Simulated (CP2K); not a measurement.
# CH6Si (SMILES C[SiH3]): B3LYP/6-31G(d) (spherical functions)

Aim: the vertical ionisation energy of CH6Si at B3LYP/6-31G* (spherical functions), from 2 runs. 

Program for the calculation: CP2K 2026.2.

1 further run of the same task is left out (it didn't finish).

**Experimental background.**

NIST CCCBDB quotes, for the gas: dipole moment 0.74 D.

How close the calculation comes is told below.

**1. The molecule**

CH6Si has 8 atoms, charge 0, and is taken as a singlet. As SMILES, `C[SiH3]`. Geometry: relaxed at PBE0-D4/def2-TZVP.

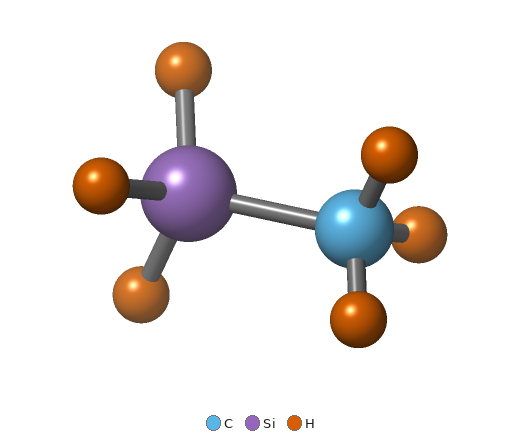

Viewed from a chosen angle; carbon blue, silicon purple, hydrogen orange.

**2. A single-point energy at B3LYP/6-31G(d) (spherical functions)**

The input, molecule.xyz:

```xyz
8

C     -0.181500     0.239740    -0.940300
Si     0.162420    -0.214550     0.841500
H     -1.240470     0.112510    -1.175580
H      0.395470    -0.391420    -1.619800
H      0.086600     1.280720    -1.133860
H     -0.624960     0.646220     1.765390
H      1.605560    -0.040010     1.159870
H     -0.203110    -1.633210     1.102780
```

The input, gas.inp:

```
&GLOBAL
  PROJECT gas
  RUN_TYPE ENERGY
  PRINT_LEVEL MEDIUM
&END GLOBAL

&FORCE_EVAL
  METHOD Quickstep
  &DFT
    BASIS_SET_FILE_NAME ./6_31gs.basis
    POTENTIAL_FILE_NAME POTENTIAL
    &QS
      METHOD GAPW
      EPS_DEFAULT 1.0E-10
    &END QS
    ! plane-wave cutoff in Ry
    &MGRID
      CUTOFF 280
      REL_CUTOFF 50
      NGRIDS 4
    &END MGRID
    ! no periodic images
    &POISSON
      PERIODIC NONE
      POISSON_SOLVER MULTIPOLE
    &END POISSON
    ! SCF settings
    &SCF
      SCF_GUESS ATOMIC
      EPS_SCF 1.0E-07
      MAX_SCF 150
      ADDED_MOS 3
      &DIAGONALIZATION
        ALGORITHM STANDARD
      &END DIAGONALIZATION
      &MIXING
        METHOD DIRECT_P_MIXING
        ALPHA 0.4
      &END MIXING
    &END SCF
    ! exchange and correlation
    &XC
      &XC_FUNCTIONAL
        &HYB_GGA_XC_B3LYP
        &END HYB_GGA_XC_B3LYP
      &END XC_FUNCTIONAL
      ! exact exchange
      &HF
        FRACTION 0.2
        &SCREENING
          EPS_SCHWARZ 1.0E-10
        &END SCREENING
        &MEMORY
          MAX_MEMORY 1050
        &END MEMORY
      &END HF
    &END XC
    ! extra output
    &PRINT
      &MOMENTS
        PERIODIC F
        REFERENCE COM
        MAX_MOMENT 1
      &END MOMENTS
      &MO ON
        ENERGIES T
        OCCUPATION_NUMBERS T
        NDIGITS 6
        &EACH
          QS_SCF 0
        &END EACH
        ADD_LAST NUMERIC
      &END MO
      &LOWDIN ON
      &END LOWDIN
      &HIRSHFELD OFF
      &END HIRSHFELD
      &MO_MOLDEN ON
        NDIGITS 8
      &END MO_MOLDEN
    &END PRINT
  &END DFT
  ! structure
  &SUBSYS
    ! vacuum box
    &CELL
      ABC 9.8 9.9 10.4
      PERIODIC NONE
    &END CELL
    &TOPOLOGY
      COORD_FILE_NAME molecule.xyz
      COORD_FILE_FORMAT XYZ
      &CENTER_COORDINATES
      &END CENTER_COORDINATES
    &END TOPOLOGY
    &KIND C
      BASIS_SET 6-31Gs
      POTENTIAL ALL
      LEBEDEV_GRID 194
      RADIAL_GRID 100
    &END KIND
    &KIND Si
      BASIS_SET 6-31Gs
      POTENTIAL ALL
      LEBEDEV_GRID 194
      RADIAL_GRID 100
    &END KIND
    &KIND H
      BASIS_SET 6-31Gs
      POTENTIAL ALL
      LEBEDEV_GRID 194
      RADIAL_GRID 100
    &END KIND
  &END SUBSYS
&END FORCE_EVAL
```

The run is started by

```console
$ OMP_NUM_THREADS=1 cp2k.psmp gas.inp > gas.out
```

Log:

```text
CP2K| version string:                                       CP2K version 2026.2
[...]
 GLOBAL| Method name                                                        CP2K
[...]
 GLOBAL| Run type                                                         ENERGY
[...]
 DFT| Spin restricted Kohn-Sham (RKS) calculation                            RKS
 DFT| Multiplicity                                                             1
[...]
 DFT| Charge                                                                   0
[...]
 FUNCTIONAL| HYB_GGA_XC_B3LYP:
[...]
 QS| Method:                                                                GAPW
[...]
 QS| Density cutoff [a.u.]:                                                140.0
[...]
 QS| Relative density cutoff [a.u.]:                                        25.0
[...]
                             - Atoms:                                          8
[...]
                             - Spherical basis functions:                     44
[...]
 Number of electrons:                                                         26
[...]
     1 P_Mix/Diag. 0.40E+00    2.2     0.45767158      -331.2825767127 -3.31E+02
[...]
    13 DIIS/Diag.  0.23E-07    1.0     0.00000002      -331.2081258140  3.98E-13
  *** SCF run converged in    13 steps ***
[...]
  Overlap energy of the core charge distribution:               0.00000258111165
  Self energy of the core charge distribution:               -163.23599761699512
  Core Hamiltonian energy:                                   -166.12146153622089
  Hartree energy:                                              49.35893948411647
  Exchange-correlation energy:                                 -7.97090399182879
  Hartree-Fock Exchange energy:                                -5.53369568185517
[...]
                     Mulliken Population Analysis
 #  Atom  Element  Kind  Atomic population                           Net charge
       1     C        1          6.662535                             -0.662535
       2     Si       2         13.630878                              0.369122
       3     H        3          0.827135                              0.172865
       4     H        3          0.827018                              0.172982
       5     H        3          0.827121                              0.172879
       6     H        3          1.075314                             -0.075314
       7     H        3          1.074978                             -0.074978
       8     H        3          1.075023                             -0.075023
 # Total charge                             26.000000                 -0.000000
[...]
  Dipole moment [Debye]
    X= -0.1523181E+00 Y=  0.2019855E+00 Z= -0.7987318E+00  Total=      0.8378374
 ENERGY| Total FORCE_EVAL ( QS ) energy [hartree]           -331.208125814019240
[...]
```

Wall time 15 s (1 thread of Arm Neoverse V2, shared host); peak memory 0.55 GiB.

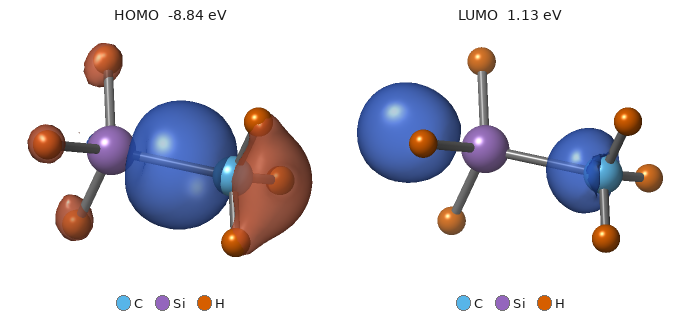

Frontier orbitals of this run, surfaces at ±0.2 Å^-3/2.

**3. The doublet cation**

The input, mol.inp:

```
&GLOBAL
   PROJECT mol
   RUN_TYPE ENERGY
   PRINT_LEVEL MEDIUM
&END
&FORCE_EVAL
   METHOD QUICKSTEP
   &DFT
      BASIS_SET_FILE_NAME ./6_31gs.basis
      POTENTIAL_FILE_NAME POTENTIAL
      CHARGE 1
      MULTIPLICITY 2
      UNRESTRICTED_KOHN_SHAM T
      # Quickstep
      &QS
         METHOD GAPW
         EPS_DEFAULT 1.0E-10
      &END
      # real-space grids
      &MGRID
         CUTOFF 280
         REL_CUTOFF 50
         NGRIDS 4
      &END
      &POISSON
         PERIODIC NONE
         POISSON_SOLVER MULTIPOLE
      &END
      # SCF settings
      &SCF
         SCF_GUESS ATOMIC
         EPS_SCF 1.0E-06
         MAX_SCF 30
         &OT
            MINIMIZER DIIS
            PRECONDITIONER FULL_ALL
         &END
         &OUTER_SCF
            EPS_SCF 1.0E-06
            MAX_SCF 8
         &END
      &END
      # exchange and correlation
      &XC
         &XC_FUNCTIONAL
            &HYB_GGA_XC_B3LYP
            &END
         &END
         &HF
            FRACTION 0.2
            &SCREENING
               EPS_SCHWARZ 1.0E-10
            &END
            &MEMORY
               MAX_MEMORY 1050
            &END
         &END
      &END
      # extra output
      &PRINT
         &MOMENTS
            PERIODIC F
            REFERENCE COM
            MAX_MOMENT 1
         &END
         &MO_CUBES
            NLUMO 5
            NHOMO -1
            WRITE_CUBE F
         &END
         &LOWDIN ON
         &END
         &HIRSHFELD OFF
         &END
      &END
   &END
   # atoms, cell and kinds
   &SUBSYS
      &CELL
         ABC 9.8 9.9 10.4
         PERIODIC NONE
      &END
      &COORD
         C      4.535955     5.365985     4.186905
         Si     4.879875     4.911695     5.968705
         H      3.476985     5.238755     3.951625
         H      5.112925     4.734825     3.507405
         H      4.804055     6.406965     3.993345
         H      4.092495     5.772465     6.892595
         H      6.323015     5.086235     6.287075
         H      4.514345     3.493035     6.229985
      &END
      &KIND C
         BASIS_SET 6-31Gs
         POTENTIAL ALL
         LEBEDEV_GRID 194
         RADIAL_GRID 100
      &END
      &KIND Si
         BASIS_SET 6-31Gs
         POTENTIAL ALL
         LEBEDEV_GRID 194
         RADIAL_GRID 100
      &END
      &KIND H
         BASIS_SET 6-31Gs
         POTENTIAL ALL
         LEBEDEV_GRID 194
         RADIAL_GRID 100
      &END
   &END
&END
```

The run is started by

```console
$ OMP_NUM_THREADS=1 cp2k.psmp -i mol.inp > mol.out 2>&1
```

Log, shortened:

```text
CP2K| version string:                                       CP2K version 2026.2
[...]
 GLOBAL| Method name                                                        CP2K
[...]
 GLOBAL| Run type                                                         ENERGY
[...]
 DFT| Spin unrestricted (spin-polarized) Kohn-Sham calculation               UKS
 DFT| Multiplicity                                                             2
[...]
 DFT| Charge                                                                   1
[...]
 FUNCTIONAL| HYB_GGA_XC_B3LYP:
[...]
 QS| Method:                                                                GAPW
[...]
 QS| Density cutoff [a.u.]:                                                140.0
[...]
 QS| Relative density cutoff [a.u.]:                                        25.0
[...]
                             - Atoms:                                          8
[...]
                             - Spherical basis functions:                     44
[...]
 Number of electrons:                                                         13
[...]
     1 OT DIIS     0.15E+00    3.0     0.34480814      -303.3767154121 -3.03E+02
[...]
    20 OT DIIS     0.15E+00    1.7     0.00000079      -330.7842706617 -7.51E-10
  *** SCF run converged in    20 steps ***
[...]
  Overlap energy of the core charge distribution:               0.00000258111165
  Self energy of the core charge distribution:               -163.23599761699512
  Core Hamiltonian energy:                                   -166.37462505835231
  Hartree energy:                                              49.69612509367709
  Exchange-correlation energy:                                 -7.70611097899008
  Hartree-Fock Exchange energy:                                -5.46829866257746
[...]
                     Mulliken Population Analysis
 #  Atom  Element  Kind  Atomic population (alpha,beta) Net charge  Spin moment
       1     C        1         3.550296     3.095699    -0.645995     0.454597
       2     Si       2         6.848685     6.610391     0.540924     0.238295
       3     H        3         0.354572     0.333767     0.311661     0.020804
       4     H        3         0.354600     0.334207     0.311193     0.020393
[...]
  Dipole moment [Debye]
    X= -0.9281479E-01 Y=  0.6098310E+00 Z= -0.1063734E+01  Total=      1.2296499
[...]
 HOMO - LUMO gap [eV] :    1.362455
 ENERGY| Total FORCE_EVAL ( QS ) energy [hartree]           -330.784270661715539
[...]
```

Run time: 90 s. Hardware: 1 thread of Arm Neoverse V2, shared host; peak memory 0.67 GiB.

**4. Summary of results**

Level: B3LYP/6-31G* (spherical functions).

| quantity | value |
| --- | --- |
| singlet CH6Si: total energy | -331.20813 Eh |
| singlet CH6Si: dipole moment | 0.84 D |
| singlet CH6Si: HOMO energy | -8.84 eV |
| singlet CH6Si: LUMO energy | 1.13 eV |
| singlet CH6Si: HOMO–LUMO gap | 9.97 eV |
| doublet cation: total energy | -330.78427 Eh |
| doublet cation: HOMO energy (highest over α and β) | -15.52 eV |
| doublet cation: LUMO energy (lowest over α and β) | -14.16 eV |
| doublet cation: ⟨S²⟩ | 0.756 |
| vertical ionisation energy (to the doublet cation) | 11.534 eV |

Removing an electron at fixed nuclei costs 11.53 eV (266 kcal/mol). −ε(HOMO) before ionisation, 8.84 eV, is 2.69 eV below this ionisation energy. At B3LYP/6-31G*: Experiment gives 0.74 D for the dipole moment (NIST CCCBDB), so the computed value is 0.10 D (13 %) too high.
